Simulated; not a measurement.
# BeS: independent-particle optics

Aim: the dielectric function of BeS in the independent-particle picture, and how it depends on the functional and on the gap. The runs, in order: HSE06 for the gap; optics with PBE on 8×8×8; optics with r2SCAN on 8×8×8; optics with PBE and scissors to the HSE06 gap on 8×8×8.

The COD entry's cell or inner coordinates are ideal or old and differ from later refinements, so a difference from it is no clean test against experiment.

Program: the unnamed code. Level of theory: plane waves, PAW; no local fields, no excitons. These are calculated values, not measurements.

## Step 1: The system as given

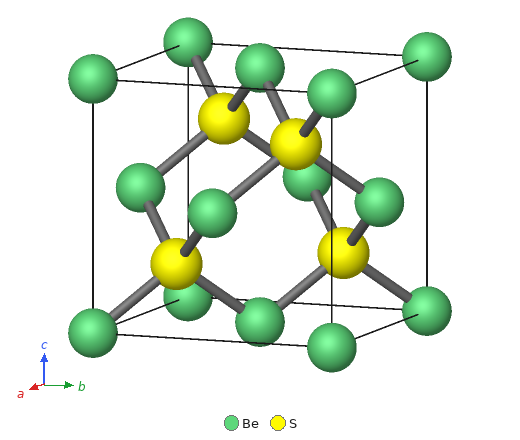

The starting structure, seen slightly off an axis (beryllium green, sulfur yellow). Atoms on the faces are drawn again on the opposite ones. The cell drawn here is the conventional one.

Coordinates:

```
Be S
1.0
     0.00000    2.43431    2.43431
     2.43431    0.00000    2.43431
     2.43431    2.43431    0.00000
Be S
1 1
Direct
  0.00000 0.00000 0.00000
  0.25000 0.25000 0.25000
```

Cell and atoms come from an earlier r2SCAN relaxation.

## Step 2: The gap to aim at

input.yaml

```yaml
crystal:
  lattice:
    - [0.0, 2.4343066359, 2.4343066359]
    - [2.4343066359, 0.0, 2.4343066359]
    - [2.4343066359, 2.4343066359, 0.0]
  atoms:
    - { symbol: Be, position: [0.0, 0.0, 0.0] }
    - { symbol: S, position: [0.25, 0.25, 0.25] }
kpoints:
  mp_grid: { grid: [6, 6, 6] }
  band_path:
    path:
      - [0.0, 0.0, 0.0]
      - [-0.5, -0.5, 0.0]
      - [-0.375, -0.375, 0.25]
      - [-0.375, 0.0, 0.375]
      - [0.0, 0.0, 0.5]
      - [-0.5, -0.25, 0.25]
      - [0.0, 0.5, 0.5]
      - [-0.0375, 0.0, 0.0375]
    npoints: 1
hamiltonian:
  xc: hse06
scf:
  occupations: { method: fixed }
  n_extra_bands: 4
output:
  forces: true
  stress: true
  eigenvalues: true
```

Started as:

```
$ dft run input.yaml --threads 4 --pin off --max-ram 3686MiB --backend cpu --events-out ev --progress --plain --runs-dir out
```

The program printed:

```text
Warning: output.stress: scf.convergence.dr2_threshold = 1e-7 eV (the SCF's general default) is looser than the 2e-10 eV advised for a printed stress (1e-10 eV for each atom of the cell: 2). What an SCF threshold leaves in a stress goes as its square root, and in the free energy as the threshold itself, and one threshold admits the most on a small cell: of the crystals measured, under no hybrid functional and no lock of the moments, on runs that ended without the residual-converged pass, on stresses that held no estimate of that error, the worst erred by over 100 MPa in a component at 1e-7 eV an atom and by under 5 at 1e-10. Set scf.convergence.dr2_threshold to 2e-10 eV or tighter. The threshold is an SCF's pass mark: one that does not reach it within its budget of iterations ends unconverged, or closes short of it on a stop that the run arms, and scf.convergence.dr2_threshold's page says what that costs each kind of run
Warning: output.stress: scf.exx.energy_threshold = 1e-6 eV is looser than the 2e-8 eV advised for a stress under a hybrid functional (1e-8 eV for each atom of the cell: 2). Every SCF of the exchange loop can meet its threshold on dr2 while the loop round them stops early: no threshold on dr2 bounds what that leaves in the stress. Set scf.exx.energy_threshold to 2e-8 eV or tighter. The threshold is the loop's pass mark: a loop that does not reach it within its budget of cycles ends unconverged, and scf.exx.energy_threshold's page has the law
Warning: RAYON_NUM_THREADS=4 ignored (pool sized by the plan → 4); use --threads N
scf.n_extra_bands = 4 over 4 filled bands (N_el = 8.0): the run solves 8 bands
Engine: dft, x86_64-unknown-linux-gnu
Pseudopotentials: kind: paw
Pseudopotential: Be, paw, valence charge 2, recommended cutoff 420 eV (normal), Be.paw
Pseudopotential: S, paw, valence charge 6, recommended cutoff 420 eV (normal), S.paw
Functional definition: HSE06
  parameter a = 0.25
  parameter omega = 0.11/bohr
  exchange = pbe_x - a*pbe_x_sr(omega) + a*exact_x_sr(omega)
  correlation = pbe_c
davidson cushion auto → on  (no smearing: the cushion is to keep the highest requested band from converging to the state above it; pin scf.eigensolver.cushion to override)
Crystal: 2 atoms, lattice volume = 28.851 Å³
Basis set: ecut = 420 eV, 537 PW (Γ), exchange–correlation on 48×48×48 points (8 copies of the dense FFT grid, shifted against one another)
Bands: 8, of which v1, the nominal top of the filled ones, is band 4 counted from 1 (3 counted from 0)
Symmetry: 24 space group operations
Space group: F-43m (ITA 216), of the structure as read, at distance tolerance 3.1e-5 Å
k-points: 16 of 216 (time reversal used)
Non-local potential: Be, projectors of the file, l = 0: 2, l = 1: 2, l = 2: 1
Non-local potential: S, projectors of the file, l = 0: 2, l = 1: 2, l = 2: 2
PAW form: soft (Blöchl's): semilocal exchange-correlation on the pseudo side does not see the compensation charge
PAW frozen core: Be, regenerated for the run's functional, and the local potential with it (the file was generated under x = pbe(κ = 0.804, μ = 0.2195149727645171), c = pbe(β = 0.06672455060314922))
PAW frozen core: S, regenerated for the run's functional, and the local potential with it (the file was generated under x = pbe(κ = 0.804, μ = 0.2195149727645171), c = pbe(β = 0.06672455060314922))
PAW one-centre angular grid: Be, 110 points (default); XC on 64 Gauss nodes
PAW one-centre angular grid: S, 110 points (default); XC on 64 Gauss nodes
Initial density: superposition of atomic densities (neutral atoms: chi_scale 0, normalization atom), corrected by the library's trained network
Initial wavefunctions: pseudopotential atomic-orbital guess
Functional: x = pbe(κ = 0.804, μ = 0.2195149727645171), c = pbe(β = 0.06672455060314922), warm-up for x = pbe(κ = 0.804, μ = 0.2195149727645171) + 0.25 (exact − pbe) at short range (hse, ω = 0.20786987370883472 Å⁻¹), c = pbe(β = 0.06672455060314922); HSE06 as pw.x's `hse` composes it (authors' and Libxc's form: `xc: wpbeh`)
SCF iter   1: F=—  HF=-996.959027 eV  |F-HF|=—  |Δ(HF+E_count)|=         —  Δρ=9.04e-4  dr2=2.31e-4  ethr=1.77e-3  ⟨swp⟩=2.0  Hψ=1045  notcnv=0
preconditioner: auto → none  [insulator: Δε(μ)=3.123 eV  Ē_g=12.720 eV  n_scr=0 (ndim 8)  ℏωp=19.6 eV  f_vac=0.000]
iter 2 solved again at ethr=2.69e-7 eV; its pass at ethr=2.89e-6 eV (dr2=2.15e-5 eV) is discarded
SCF iter   2: F=-996.958658 eV  HF=-996.958600 eV  |F-HF|=5.75e-5  |Δ(HF+E_count)|=   4.27e-4  Δρ=3.26e-4  dr2=2.17e-5  ethr=2.69e-7  ⟨swp⟩=2.1  Hψ=714  notcnv=0
SCF 1 stopped early in 2 iterations: F = -996.958658 eV  dr2 = 2.17e-5
Initial density: handed on by an earlier stage of this run
Initial wavefunctions: those handed on with the density
Functional: x = pbe(κ = 0.804, μ = 0.2195149727645171) + 0.25 (exact − pbe) at short range (hse, ω = 0.20786987370883472 Å⁻¹), c = pbe(β = 0.06672455060314922); HSE06 as pw.x's `hse` composes it (authors' and Libxc's form: `xc: wpbeh`)
Exchange kernel: α = 0.2500, screened, ω = 0.2079 Å⁻¹, Wigner–Seitz truncation, v(0) = 1044.8928 eV·Å³, q-mesh 6×6×6, nearest image of the exchange supercell L = 20.66 Å, pair-density grid 15×15×15, without the augmentation charges, whose exchange is taken in its separable form by FFT convolution over the k-point mesh (sized by the pseudopotential files, 20×20×20 at the most), smooth part of the exact exchange by density-matrix convolution
Frozen-core exchange: fock
SCF iter   1: F=—  HF=-997.770206 eV  |F-HF|=—  |Δ(HF+E_count)|=         —  Δρ=3.44e-3  dr2=2.68e-3  ethr=2.71e-6  ⟨swp⟩=6.2  Hψ=691  notcnv=0
preconditioner: auto → none  [insulator: Δε(μ)=4.053 eV  Ē_g=14.506 eV  n_scr=0 (ndim 8)  ℏωp=19.6 eV  f_vac=0.000]
SCF iter   2: F=—  HF=-997.769277 eV  |F-HF|=—  |Δ(HF+E_count)|=   9.29e-4  Δρ=1.58e-3  dr2=5.34e-4  ethr=2.71e-6  ⟨swp⟩=3.2  Hψ=437  notcnv=0
SCF iter   3: F=—  HF=-997.770590 eV  |F-HF|=—  |Δ(HF+E_count)|=   1.31e-3  Δρ=4.77e-4  dr2=6.05e-5  ethr=2.71e-6  ⟨swp⟩=2.9  Hψ=395  notcnv=0
SCF iter   4: F=—  HF=-997.770573 eV  |F-HF|=—  |Δ(HF+E_count)|=   1.72e-5  Δρ=7.10e-5  dr2=2.90e-6  ethr=7.01e-7  ⟨swp⟩=2.9  Hψ=349  notcnv=0
SCF iter   5: F=-997.770587 eV  HF=-997.770587 eV  |F-HF|=3.00e-7  |Δ(HF+E_count)|=   1.42e-5  Δρ=6.21e-5  dr2=9.14e-7  ethr=1.47e-8  ⟨swp⟩=3.4  Hψ=456  notcnv=0
SCF 2 stopped early in 5 iterations: F = -997.770587 eV  dr2 = 9.14e-7
hybrid outer 1: dexx = +1.604e-3 eV, tail = 3.05e-6 eV
Exchange kernel: α = 0.2500, screened, ω = 0.2079 Å⁻¹, Wigner–Seitz truncation, v(0) = 1044.8928 eV·Å³, q-mesh 6×6×6, nearest image of the exchange supercell L = 20.66 Å, pair-density grid 15×15×15, without the augmentation charges, whose exchange is taken in its separable form by FFT convolution over the k-point mesh (sized by the pseudopotential files, 20×20×20 at the most), smooth part of the exact exchange by density-matrix convolution
Frozen-core exchange: fock
SCF iter   1: F=—  HF=-997.770585 eV  |F-HF|=—  |Δ(HF+E_count)|=         —  Δρ=2.81e-5  dr2=2.34e-7  ethr=1.91e-7  ⟨swp⟩=2.1  Hψ=321  notcnv=0
preconditioner: auto → none  [insulator: Δε(μ)=4.085 eV  Ē_g=14.509 eV  n_scr=0 (ndim 8)  ℏωp=19.6 eV  f_vac=0.000]
SCF iter   2: F=-997.770585 eV  HF=-997.770585 eV  |F-HF|=1.77e-9  |Δ(HF+E_count)|=   8.14e-8  Δρ=7.92e-6  dr2=6.51e-9  ethr=2.50e-9  ⟨swp⟩=2.8  Hψ=353  notcnv=0
SCF 3 converged in 2 iterations: F = -997.770585 eV  dr2 = 6.51e-9
  Residual-converged pass: ⟨swp⟩=3.1  Hψ=323  notcnv=0  max |occ|·‖R‖ = 2.2e-6 eV (tolerance 2.4e-6 eV)  dr2=6.19e-9  dr2_onsite=4.45e-11  max |Δocc| = 0.0e0
hybrid outer 2: dexx = +1.635e-8 eV, tail = 1.34e-8 eV, Δε = 1.08e-3 eV (about 1.14e-4 eV left of the loop's levels)
NSCF: frozen V_eff on 8 k-points
hybrid SCF converged: 2 outer / 7 inner (+2 warm-up), last move |dexx| = 1.63e-8 eV, tail = 1.34e-8 eV
Stability not checked: this state was not tested for a lower state beside it, because the functional holds exact exchange (a hybrid, or Hartree-Fock), whose exchange loop this test does not read (fock_operator; see scf.lower_state_search)
Free energy (F): -997.770585 eV
Frozen-core exchange: fock
Harris-Foulkes:  -997.770585 eV  (|F-HF|=1.77e-9)
Internal energy: -997.770585 eV  (E = F + TS)
E sigma→0 (E₀):  -997.770585 eV
Fermi energy:    4.560717 eV
--- Per-component energies (eV) ---
  E_band       = -8.377874
  E_kinetic    = 127.746144
  E_local      = -116.496395  (includes V_loc(G=0)·N_el)
  E_nonlocal   = 32.477016
  E_hartree    = 36.068215
  E_xc         = -94.584979
  E_vxc        = -87.749460  (∫ρ·V_xc dr)
  E_exx        = -14.245410  (= α·E_x^exact, valence–valence)
  E_paw        = -668.962941  (= ΣΔE_a)
  E_vpaw       = -8.000800  (= ΣTr[D̂ρ^β])
  E_aug_tail   = 0.000001  (compensation charges beyond the density's cutoff)
  E_ewald      = -299.670319
  E_core_change = -0.101916  (= ΣΔE_core)
  E_smearing   = -0.000000  (= −TS)
  E_closure    = -0.000001  (closes the sum)
  Σ components = -997.770585   (vs F -997.770585, Δ=0.00e0)
--- Forces (eV/Å), atoms counted from 1 ---
  atom   1  Be     0.00000000    -0.00000000    -0.00000000
  atom   2  S      0.00000000    -0.00000000     0.00000000
  max |Σ_I F_I| component: 3.00e-16 eV/Å
--- Stress (GPa, compression-positive) ---
       -0.916100      -0.000000      -0.000000
       -0.000000      -0.916100       0.000000
       -0.000000       0.000000      -0.916100
  P = ⅓ Tr σ = -0.9161 GPa (-9.161 kbar)
--- Band table (eV; the first three rows and the last of 16) ---
  k-point 0: bands = ["-10.4379", "4.5607", "4.5607", "4.5607", "11.4352", "11.4352", "11.4352", "11.5269"]
  k-point 1: bands = ["-10.1008", "2.5510", "4.2198", "4.2198", "11.2805", "12.0270", "12.0270", "13.6463"]
  k-point 2: bands = ["-9.2605", "-0.3679", "3.6788", "3.6788", "11.1801", "12.4524", "12.4524", "16.2876"]
  k-point 15: bands = ["-8.0590", "-0.4526", "0.8892", "1.1759", "10.7582", "12.3840", "15.9727", "16.4532"]
```

Run time: 9.9 s. Hardware: 4 threads of Intel Xeon Platinum 8488C (Sapphire Rapids), shared host; peak memory 0.74 GiB.

HSE06 puts the least direct gap over the mesh and the named points at 6.804 eV, and the least gap at 4.085 eV.

## Step 3: Optics, PBE

input.yaml

```yaml
crystal:
  lattice:
    - [0.0, 2.4343066359, 2.4343066359]
    - [2.4343066359, 0.0, 2.4343066359]
    - [2.4343066359, 2.4343066359, 0.0]
  atoms:
    - { symbol: Be, position: [0.0, 0.0, 0.0] }
    - { symbol: S, position: [0.25, 0.25, 0.25] }
kpoints:
  mp_grid: { grid: [8, 8, 8] }
hamiltonian:
  xc: pbe
scf:
  occupations: { method: fixed }
output:
  optics:
    e_range: [0, 16]
    de: 0.05
    sigma: 0.1
    bands: { spectra_wanted_up_to: 16 }
  write_density: true
  write_potential: true
  elf: true
  volumetric_format: npy
```

Started as:

```
$ dft run input.yaml --threads 4 --pin off --max-ram 3686MiB --backend cpu --events-out ev --progress --plain --runs-dir out
```

The program printed:

```text
Warning: RAYON_NUM_THREADS=4 ignored (pool sized by the plan → 4); use --threads N
[... 4 set-up lines as earlier in the session ...]
Functional definition: PBE
  parameter kappa = 0.804
  parameter beta = 0.06672455060314922
  exchange = pbe_x(kappa = kappa, mu = beta*pi^2/3)
  correlation = pbe_c(beta = beta)
Crystal: 2 atoms, lattice volume = 28.851 Å³
Basis set: ecut = 420 eV, 537 PW (Γ)
Bands: 8, of which v1, the nominal top of the filled ones, is band 4 counted from 1 (3 counted from 0)
[... 2 set-up lines as earlier in the session ...]
k-points: 29 of 512 (time reversal used)
[... 7 set-up lines as earlier in the session ...]
Functional: x = pbe(κ = 0.804, μ = 0.2195149727645171), c = pbe(β = 0.06672455060314922)
SCF iter   1: F=—  HF=-996.965677 eV  |F-HF|=—  |Δ(HF+E_count)|=         —  Δρ=7.06e-4  dr2=1.32e-4  ethr=1.77e-3  ⟨swp⟩=4.5  Hψ=1671  notcnv=0  defer=44
preconditioner: auto → none  [insulator: Δε(μ)=3.134 eV  Ē_g=12.724 eV  n_scr=0 (ndim 8)  ℏωp=19.6 eV  f_vac=0.000  ε∞_Penn≈3.4]
SCF iter   2: F=—  HF=-996.965238 eV  |F-HF|=—  |Δ(HF+E_count)|=   4.39e-4  Δρ=4.85e-4  dr2=6.71e-5  ethr=1.65e-6  ⟨swp⟩=2.2  Hψ=636  notcnv=0  defer=52
SCF iter   3: F=—  HF=-996.965250 eV  |F-HF|=—  |Δ(HF+E_count)|=   1.16e-5  Δρ=1.76e-4  dr2=3.80e-6  ethr=8.38e-7  ⟨swp⟩=2.3  Hψ=342  notcnv=0  defer=44
SCF iter   4: F=—  HF=-996.965283 eV  |F-HF|=—  |Δ(HF+E_count)|=   3.35e-5  Δρ=5.64e-5  dr2=7.77e-7  ethr=4.75e-8  ⟨swp⟩=2.0  Hψ=350  notcnv=0  defer=14
SCF iter   5: F=—  HF=-996.965286 eV  |F-HF|=—  |Δ(HF+E_count)|=   3.18e-6  Δρ=1.15e-5  dr2=4.43e-8  ethr=9.71e-9  ⟨swp⟩=2.6  Hψ=342  notcnv=0
SCF iter   6: F=—  HF=-996.965286 eV  |F-HF|=—  |Δ(HF+E_count)|=   4.71e-9  Δρ=1.44e-6  dr2=7.09e-10  ethr=5.54e-10  ⟨swp⟩=2.8  Hψ=363  notcnv=0
SCF iter   7: F=-996.965286 eV  HF=-996.965286 eV  |F-HF|=4.55e-12  |Δ(HF+E_count)|=  1.47e-10  Δρ=1.32e-7  dr2=6.44e-12  ethr=1.00e-12  ⟨swp⟩=3.0  Hψ=1208  notcnv=0
SCF 1 converged in 7 iterations: F = -996.965286 eV  dr2 = 6.44e-12
NSCF: frozen V_eff on 29 k-points
Optics k sum: 0 of 29 k-points
[...]
output.optics: what the bands over the 16 summed would add to eps1, eps2 and the energy-loss function is held between a lower and an upper bound (6 Lanczos steps). eps1, eps2 and their loss function (loss_summed_bands) are given on every row as the summed bands alone make them. Along an axis, on a row where the two bounds hold the loss function to about 1 % of the greater of itself and 0.5 % of |1/eps|, its cell (loss_completed) is given, with the completed eps1 and eps2 that it is formed of (a cell that is left empty reads nan in the table and null in the record). The two bounds hold it so along every axis on all 321 rows up to 16.000 eV. The run works to bound the rows up to 16.000 eV and no higher ones: a peak of the loss function over that energy may be left empty with no warning. To have the run work for it, set output.optics.bands.spectra_wanted_up_to to a higher energy. perfect_screening_sum, loss_f_sum_n_eff and, beside carriers, perfect_screening_limit are those of loss_summed_bands: over the bounded function the two sums would run over rows that are not all bounded, and lack what the bands left out lay past the top of the energy grid. Bounded is said of the bands left out alone, which are those that the basis at basis.ecutwfc holds: it says nothing of that cutoff, of the k-point mesh, of what the sum inside its cells errs by (eps2_relative_error), of the factors of all_electron_strengths, nor of how far the SCF is converged. The bands left out are taken at the k-points, and what their mean over the points' cells stands off that by is in neither bound: the run's estimate of it, which the test of a row counts in, is 0.01 % of |eps| at the most among the values given; where the mean stood off by over 0.5 % the points' spread read 0.1 to 3 times that
SCF converged after 7 iterations
Free energy (F): -996.965286 eV
Harris-Foulkes:  -996.965286 eV  (|F-HF|=4.55e-12)
Internal energy: -996.965286 eV  (E = F + TS)
E sigma→0 (E₀):  -996.965286 eV
Fermi energy:    5.208449 eV
--- Per-component energies (eV) ---
  E_band       = 0.760632
  E_kinetic    = 127.994919
  E_local      = -116.936246  (includes V_loc(G=0)·N_el)
  E_nonlocal   = 32.740331
  E_hartree    = 36.020760
  E_xc         = -117.188144
  E_vxc        = -108.674175  (∫ρ·V_xc dr)
  E_paw        = -659.926589  (= ΣΔE_a)
  E_vpaw       = -6.405704  (= ΣTr[D̂ρ^β])
  E_aug_tail   = 0.000001  (compensation charges beyond the density's cutoff)
  E_ewald      = -299.670319
  E_smearing   = -0.000000  (= −TS)
  E_closure    = 0.000000  (closes the sum)
  Σ components = -996.965286   (vs F -996.965286, Δ=0.00e0)
--- Band table (eV; the first three rows and the last of 29) ---
  k-point 0: bands = ["-8.4064", "5.2084", "5.2084", "5.2084", "10.8649", "10.8649", "10.8649", "10.9989"]
  k-point 1: bands = ["-8.2319", "4.0213", "5.0129", "5.0129", "10.7766", "11.2146", "11.2146", "12.2867"]
  k-point 2: bands = ["-7.7517", "1.9427", "4.6218", "4.6218", "10.7181", "11.7519", "11.7519", "14.3855"]
  k-point 28: bands = ["-6.2437", "0.9993", "1.4018", "1.9184", "11.6584", "13.2734", "13.5945", "13.9672"]
```

Run time: 2 s. Hardware: 4 threads of Intel Xeon Platinum 8488C (Sapphire Rapids), shared host; peak memory 0.49 GiB.

From the head of optics.tsv:

```
# eps_inf(xx yy zz) = 5.702465 5.702465 5.702465
# eps_inf_bands = all
# eps_inf_summed_bands(xx yy zz) = 5.689664 5.689664 5.689664
# eps_inf_completed(xx yy zz) = 5.702465 5.702465 5.702465
# eps2_relative_error = 0.0018
# eps_inf_relative_error = 0.0038
# f_sum_n_eff(xx yy zz) = 6.805461 6.805461 6.805461 of n_electrons = 8.000000
# n_bands = 16
# n_bands_set_by = photon_energy
# valid_up_to_ev = 23.401685
# least_direct_gap_ev = 5.656416e0 at k(fractional) = 0.000000 0.000000 0.000000, k_point = 0, channel = 0, bands = 3 4 (counted from 0)
```

The dielectric function from optics.tsv (isotropic), one row in 5 (narrow peaks fall between the rows):

```csv
E (eV),ε₂ xx,ε₁ xx
5.35,0.00,12.72
5.60,1.32,16.68
5.85,6.39,18.59
6.10,11.68,17.02
6.35,14.14,15.68
6.60,18.63,13.46
6.85,24.54,8.40
7.10,18.90,-4.57
7.35,13.16,-1.74
7.60,14.74,-2.62
7.85,11.69,-3.98
8.10,10.42,-3.96
8.35,9.25,-5.00
8.60,7.74,-4.90
8.85,6.62,-4.80
9.10,5.62,-4.60
9.35,4.87,-4.28
9.60,4.26,-4.02
9.85,3.70,-3.75
10.10,3.24,-3.46
10.35,2.82,-3.16
10.60,2.52,-2.84
10.85,2.19,-2.47
11.10,2.38,-1.93
11.35,2.41,-2.20
11.60,2.14,-2.13
11.85,1.95,-2.01
12.10,1.78,-1.90
12.35,1.68,-1.68
12.60,1.75,-1.62
12.85,1.60,-1.71
13.10,1.42,-1.67
13.35,1.25,-1.58
13.60,1.11,-1.45
13.85,1.03,-1.33
14.10,0.96,-1.25
14.35,0.88,-1.15
14.60,0.82,-1.04
14.85,0.82,-0.98
15.10,0.75,-0.96
15.35,0.65,-0.88
15.60,0.63,-0.77
15.85,0.59,-0.72
```

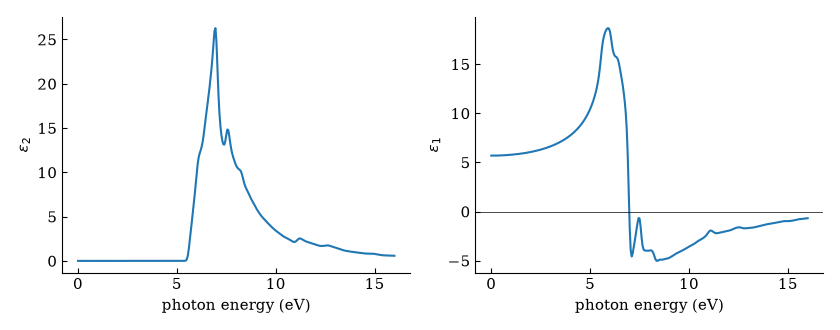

ε₂ and ε₁ against photon energy, from the bands summed.

Tallest peaks of ε₂: 26.3 at 6.95 eV, 14.8 at 7.55 eV.

[end of part 1 of 2]
